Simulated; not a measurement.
# MnGa₂S₄: which moments are parallel?

MnGa₂S₄, monoclinic, space group Pm (No. 6). Collinear spins, PBEsol+U. Red arrows stand for moments up, blue ones for moments down; the arrows' direction in space is only a way to draw them. Other atoms are drawn small. Thin lines mark a cell that repeats in the calculation.

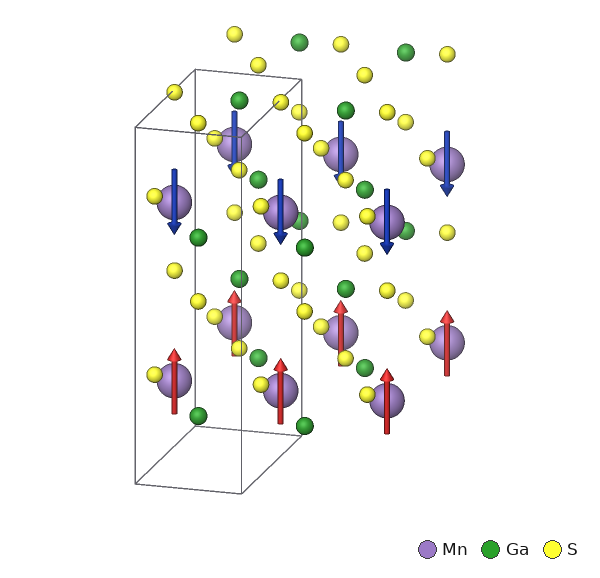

The Mn atoms carry 4.19 μB each, as the program attributes them to the atoms. Counted once each, as many moments point up as down, so the order is antiferromagnetic; the picture shows some atoms more than once. Seen from any one Mn atom, both Mn at 3.71 Å are parallel; both Mn at 6.24 Å are antiparallel; both Mn at 6.78 Å are parallel. One run doesn't tell whether another order has a lower energy.

The run (SCF, PBEsol+U, spin-polarised, MnGa2S4, 14 atoms, k-mesh 3×8×6, cutoff 420 eV) took 40 s on 4 threads of Arm Neoverse V2, shared host.
